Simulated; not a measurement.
Single-point calculation of SrTiO3

SrTiO3 (5 atoms in the cell), computed with DFT, PBEsol, plane waves, PAW, no spin polarisation.

The structure derives from an entry of the Crystallography Open Database.

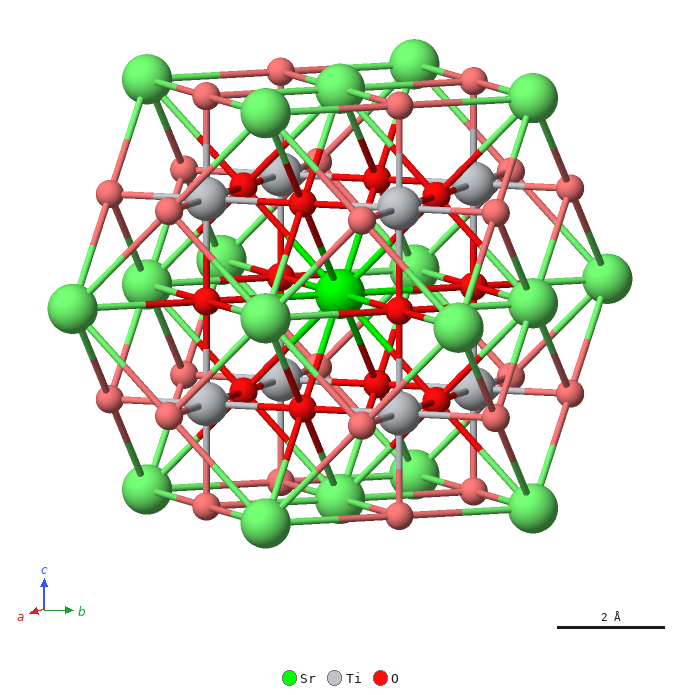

Figure 1. The structure as given in the input (ball-and-stick view of the cell of the calculation, seen slightly off an axis; neighbours outside the cell are drawn fainter).

**The input**
```yaml
crystal:
  lattice:
    - [3.89112077376, 0.0, 0.0]
    - [0.0, 3.89112077376, 0.0]
    - [0.0, 0.0, 3.89112077376]
  atoms:
    - { symbol: Sr, position: [0.5, 0.5, 0.5] }
    - { symbol: Ti, position: [0.0, 0.0, 0.0] }
    - { symbol: O, position: [0.5, 0.0, 0.0] }
    - { symbol: O, position: [0.0, 0.5, 0.0] }
    - { symbol: O, position: [0.0, 0.0, 0.5] }
kpoints:
  mp_grid: { grid: [6, 6, 6] }
scf:
  occupations: { method: fixed }
hamiltonian:
  xc: pbesol
  pseudopotentials: { kind: paw }
output:
  forces: true
  stress: true
  eigenvalues: true
  eigenstates:
    nscf_kmesh: { grid: [8, 8, 8] }
    de_dk: true
    e_range: [-9, 11.8519238101]
  optics:
    e_range: [0, 20]
    de: 0.2
    sigma: 0.2
    bands: { spectra_wanted_up_to: 20 }
    nscf_kmesh: { grid: [8, 8, 8] }
checkpoint:
  write: ck
  write_wavefunctions: false
accuracy: low
```

Run as:
```bash
dft run input.yaml --threads 2 --pin off --max-ram 6144MiB --backend cpu --events-out ev --progress --plain --runs-dir out
```

**What the program printed**
```
Engine: dft, aarch64-unknown-linux-gnu
Pseudopotentials: kind: paw
Pseudopotential: Sr, paw, valence charge 10, recommended cutoff 420 eV (normal), Sr.paw
Pseudopotential: Ti, paw, valence charge 12, recommended cutoff 420 eV (normal), Ti.paw
Pseudopotential: O, paw, valence charge 6, recommended cutoff 420 eV (normal), O.paw
Functional definition: PBEsol
  exchange = pbesol_x
  correlation = pbesol_c
Crystal: 5 atoms, lattice volume = 58.915 Å³
Basis set: ecut = 420 eV, 1189 PW (Γ), exchange–correlation on 54×54×54 points (8 copies of the dense FFT grid, shifted against one another)
Bands: 25, of which v1, the nominal top of the filled ones, is band 20 counted from 1 (19 counted from 0)
Symmetry: 48 space group operations
Space group: Pm-3m (ITA 221), of the structure as read, at distance tolerance 3.9e-5 Å
k-points: 20 of 216
Non-local potential: Sr, projectors of the file, l = 0: 3, l = 1: 2, l = 2: 2
Non-local potential: Ti, projectors of the file, l = 0: 3, l = 1: 2, l = 2: 3, l = 3: 1
Non-local potential: O, projectors of the file, l = 0: 2, l = 1: 2, l = 2: 1
PAW form: soft (Blöchl's): semilocal exchange-correlation on the pseudo side does not see the compensation charge
PAW frozen core: Sr, regenerated for the run's functional, and the local potential with it (the file was generated under x = pbe(κ = 0.804, μ = 0.2195149727645171), c = pbe(β = 0.06672455060314922))
PAW frozen core: Ti, regenerated for the run's functional, and the local potential with it (the file was generated under x = pbe(κ = 0.804, μ = 0.2195149727645171), c = pbe(β = 0.06672455060314922))
PAW frozen core: O, regenerated for the run's functional, and the local potential with it (the file was generated under x = pbe(κ = 0.804, μ = 0.2195149727645171), c = pbe(β = 0.06672455060314922))
PAW one-centre angular grid: Sr, 110 points (default); XC on 64 Gauss nodes
PAW one-centre angular grid: Ti, 590 points (default); XC on 64 Gauss nodes
PAW one-centre angular grid: O, 110 points (default); XC on 64 Gauss nodes
Initial density: superposition of atomic densities (neutral atoms: chi_scale 0, normalization atom), corrected by the library's trained network
Initial wavefunctions: pseudopotential atomic-orbital guess
Functional: x = pbesol(κ = 0.804, μ = 0.12345679012345678), c = pbesol(β = 0.046)
SCF iter   1: F=—  HF=-7657.272749 eV  |F-HF|=—  |Δ(HF+E_count)|=         —  Δρ=1.69e-2  dr2=1.42e-1  ethr=1.77e-3  ⟨swp⟩=4.5  Hψ=2159  notcnv=0  defer=42
preconditioner: auto → Resta (q_TF=auto, 2.558 Å⁻¹)  ε∞=5.7  [insulator: Δε(μ)=1.652 eV  Ē_g=12.261 eV  n_scr=18 (ndim 8)  ℏωp=26.5 eV  f_vac=0.000  ε∞_Penn≈5.7]
SCF iter   2: F=—  HF=-7657.247710 eV  |F-HF|=—  |Δ(HF+E_count)|=   2.50e-2  Δρ=7.22e-3  dr2=2.85e-2  ethr=3.55e-4  ⟨swp⟩=2.0  Hψ=897  notcnv=0  defer=49
SCF iter   3: F=—  HF=-7657.242341 eV  |F-HF|=—  |Δ(HF+E_count)|=   5.37e-3  Δρ=1.89e-3  dr2=1.92e-3  ethr=7.14e-5  ⟨swp⟩=2.0  Hψ=712  notcnv=0  defer=48
SCF iter   4: F=—  HF=-7657.241995 eV  |F-HF|=—  |Δ(HF+E_count)|=   3.46e-4  Δρ=5.98e-4  dr2=1.27e-4  ethr=4.79e-6  ⟨swp⟩=2.0  Hψ=821  notcnv=0  defer=53
SCF iter   5: F=—  HF=-7657.242019 eV  |F-HF|=—  |Δ(HF+E_count)|=   2.37e-5  Δρ=8.74e-5  dr2=5.57e-6  ethr=3.17e-7  ⟨swp⟩=2.0  Hψ=797  notcnv=0  defer=30
SCF iter   6: F=—  HF=-7657.242257 eV  |F-HF|=—  |Δ(HF+E_count)|=   2.39e-4  Δρ=3.24e-5  dr2=6.25e-7  ethr=1.39e-8  ⟨swp⟩=2.0  Hψ=854  notcnv=0  defer=24
SCF iter   7: F=—  HF=-7657.242264 eV  |F-HF|=—  |Δ(HF+E_count)|=   6.69e-6  Δρ=7.33e-6  dr2=1.83e-8  ethr=1.56e-9  ⟨swp⟩=2.4  Hψ=813  notcnv=0  defer=22
SCF iter   8: F=—  HF=-7657.242264 eV  |F-HF|=—  |Δ(HF+E_count)|=   3.01e-9  Δρ=1.48e-6  dr2=9.07e-10  ethr=4.58e-11  ⟨swp⟩=2.4  Hψ=702  notcnv=0  defer=22
SCF iter   9: F=—  HF=-7657.242264 eV  |F-HF|=—  |Δ(HF+E_count)|=  5.43e-10  Δρ=3.35e-7  dr2=6.78e-11  ethr=2.27e-12  ⟨swp⟩=3.0  Hψ=960  notcnv=0  defer=22
SCF iter  10: F=-7657.242264 eV  HF=-7657.242264 eV  |F-HF|=9.09e-13  |Δ(HF+E_count)|=  4.55e-12  Δρ=4.61e-8  dr2=1.45e-12  ethr=1.00e-12  ⟨swp⟩=12.8  Hψ=3126  notcnv=0
SCF 1 converged in 10 iterations: F = -7657.242264 eV  dr2 = 1.45e-12
  greatest PAW one-centre occupation: 0.999 electrons in one spin orbital (limit 2), on the Ti atom at site 1 (counted from 0), in its partial waves of l = 0
```

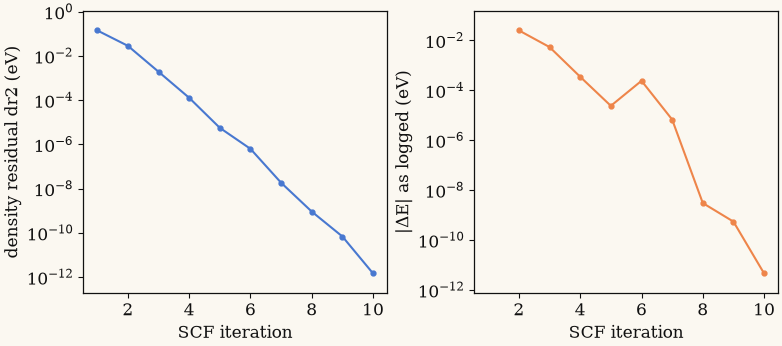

Figure 2. Convergence of the self-consistent field: density residual dr2 and size of the energy change against the SCF iteration. The residual falls at every step.

```
NSCF: frozen V_eff on 35 k-points
Optics k sum: 0 of 35 k-points
Optics k sum: 2 of 35 k-points
Optics k sum: 4 of 35 k-points
Optics k sum: 6 of 35 k-points
Optics k sum: 7 of 35 k-points
Optics k sum: 9 of 35 k-points
Optics k sum: 11 of 35 k-points
Optics k sum: 13 of 35 k-points
Optics k sum: 14 of 35 k-points
Optics k sum: 16 of 35 k-points
Optics k sum: 18 of 35 k-points
Optics k sum: 20 of 35 k-points
Optics k sum: 21 of 35 k-points
Optics k sum: 23 of 35 k-points
Optics k sum: 25 of 35 k-points
Optics k sum: 27 of 35 k-points
Optics k sum: 28 of 35 k-points
Optics k sum: 30 of 35 k-points
Optics k sum: 32 of 35 k-points
Optics k sum: 34 of 35 k-points
Optics k sum: 35 of 35 k-points
Optics k sum: 0 of 35 k-points
Optics k sum: 2 of 35 k-points
Optics k sum: 4 of 35 k-points
Optics k sum: 6 of 35 k-points
Optics k sum: 7 of 35 k-points
Optics k sum: 9 of 35 k-points
Optics k sum: 11 of 35 k-points
Optics k sum: 13 of 35 k-points
Optics k sum: 14 of 35 k-points
Optics k sum: 16 of 35 k-points
Optics k sum: 18 of 35 k-points
Optics k sum: 20 of 35 k-points
Optics k sum: 21 of 35 k-points
Optics k sum: 23 of 35 k-points
Optics k sum: 25 of 35 k-points
Optics k sum: 27 of 35 k-points
Optics k sum: 28 of 35 k-points
Optics k sum: 30 of 35 k-points
Optics k sum: 32 of 35 k-points
Optics k sum: 34 of 35 k-points
Optics k sum: 35 of 35 k-points
NSCF: frozen V_eff on 35 k-points
output.optics: what the bands over the 54 summed would add to eps1, eps2 and the energy-loss function is held between a lower and an upper bound (6 Lanczos steps). eps1, eps2 and their loss function (loss_summed_bands) are given on every row as the summed bands alone make them. Along an axis, on a row where the two bounds hold the loss function to about 1 % of the greater of itself and 0.5 % of |1/eps|, its cell (loss_completed) is given, with the completed eps1 and eps2 that it is formed of (a cell that is left empty reads nan in the table and null in the record). The two bounds hold it so along every axis on all 101 rows up to 20.000 eV. The run works to bound the rows up to 20.000 eV and no higher ones: a peak of the loss function over that energy may be left empty with no warning. To have the run work for it, set output.optics.bands.spectra_wanted_up_to to a higher energy. perfect_screening_sum, loss_f_sum_n_eff and, beside carriers, perfect_screening_limit are those of loss_summed_bands: over the bounded function the two sums would run over rows that are not all bounded, and lack what the bands left out lay past the top of the energy grid. Bounded is said of the bands left out alone, which are those that the basis at basis.ecutwfc holds: it says nothing of that cutoff, of the k-point mesh, of what the sum inside its cells errs by (eps2_relative_error), of the factors of all_electron_strengths, nor of how far the SCF is converged. The bands left out are taken at the k-points, and what their mean over the points' cells stands off that by is in neither bound: the run's estimate of it, which the test of a row counts in, is 0.05 % of |eps| at the most among the values given; where the mean stood off by over 0.5 % the points' spread read 0.1 to 3 times that
SCF converged after 10 iterations
Free energy (F): -7657.242264 eV
Harris-Foulkes:  -7657.242264 eV  (|F-HF|=9.09e-13)
Internal energy: -7657.242264 eV  (E = F + TS)
E sigma→0 (E₀):  -7657.242264 eV
Fermi energy:    10.004290 eV
--- Per-component energies (eV) ---
  E_band       = -202.087692
  E_kinetic    = 1046.213242
  E_local      = -2367.027734  (includes V_loc(G=0)·N_el)
  E_nonlocal   = 351.493689
  E_hartree    = 825.551682
  E_xc         = -491.039949
  E_vxc        = -569.042991  (∫ρ·V_xc dr)
  E_paw        = -4121.205163  (= ΣΔE_a)
  E_vpaw       = -314.834814  (= ΣTr[D̂ρ^β])
  E_aug_tail   = 0.007591  (compensation charges beyond the density's cutoff)
  E_ewald      = -2901.615218
  E_core_change = 0.379595  (= ΣΔE_core)
  E_smearing   = -0.000000  (= −TS)
  E_closure    = -0.000000  (closes the sum)
  Σ components = -7657.242264   (vs F -7657.242264, Δ=0.00e0)
--- Forces (eV/Å), atoms counted from 1 ---
  atom   1  Sr     0.00000000    -0.00000000     0.00000000
  atom   2  Ti     0.00000000     0.00000000     0.00000000
  atom   3  O      0.00000000    -0.00000000     0.00000000
  atom   4  O      0.00000000     0.00000000     0.00000000
  atom   5  O      0.00000000     0.00000000     0.00000000
  max |Σ_I F_I| component: 3.45e-29 eV/Å
--- Stress (GPa, compression-positive) ---
        0.000451       0.000000       0.000000
       -0.000000       0.000451      -0.000000
       -0.000000       0.000000       0.000451
  P = ⅓ Tr σ = 0.0005 GPa (0.005 kbar)
--- Band table (eV; the first three rows and the last of 20) ---
  k-point 0: bands = ["-46.0815", "-22.5437", "-22.4687", "-22.4687", "-22.4687", "-7.3854", "-6.3716", "-6.3716", "-4.5715", "-4.5715", "-4.5715", "7.1523", "7.1523", "7.1523", "8.7959", "8.7959", "8.7959", "9.6628", "9.6628", "9.6628", "11.8551", "11.8551", "11.8551", "14.4581", "14.4581"]
  k-point 1: bands = ["-46.0812", "-22.5791", "-22.4678", "-22.4678", "-22.4458", "-7.4032", "-6.3610", "-6.3607", "-4.5587", "-4.5587", "-4.3916", "6.7941", "7.1309", "7.1309", "8.4467", "8.4467", "8.5562", "8.8857", "9.5091", "9.5091", "11.8980", "12.4539", "12.4539", "14.4667", "15.2034"]
  k-point 2: bands = ["-46.0805", "-22.6315", "-22.4661", "-22.4661", "-22.4179", "-7.5300", "-6.3397", "-6.1661", "-4.5328", "-4.5328", "-4.0933", "6.0303", "7.1028", "7.1028", "7.8428", "7.8617", "7.8617", "8.1379", "9.3398", "9.3398", "11.9870", "13.4239", "13.4239", "14.4752", "16.2535"]
  k-point 19: bands = ["-46.0773", "-22.5379", "-22.5379", "-22.5379", "-22.4767", "-5.9796", "-5.9796", "-5.9796", "-4.8622", "-4.8622", "-4.8622", "5.3019", "5.7808", "5.7808", "6.2071", "6.2071", "6.2071", "10.0043", "10.0043", "10.0043", "14.5681", "14.5681", "14.5681", "16.9418", "16.9418"]
--- Fermi surface from the table of eigenstates not read: on its mesh, or on one of the eight of every second point, the electrons fill whole bands (an insulator's do; a metal wants a denser output.eigenstates.nscf_kmesh) ---
```

**Results in brief**

- outcome: converged
- space group (tolerance 0.01 Å): Pm-3m (221)
- electrons treated: 40
- free energy: −7657.2423 eV
- Fermi energy: 10.004 eV
- gap on the k-point mesh: 1.85 eV
- pressure: 0.00 GPa
- largest force (length of the vector): under 0.001 eV/Å
- hardware: 2 threads of Arm Neoverse V1, 24 GiB of memory available, shared host
- wall time: 34 s (CPU time 67 s)
- peak memory: 0.78 GiB

**Notes**

Settings chosen away from the usual ones: accuracy = "low". These settings are looser than, or depart from, a standard set-up, so the numbers are not reference values for this system. The input asks for low accuracy.
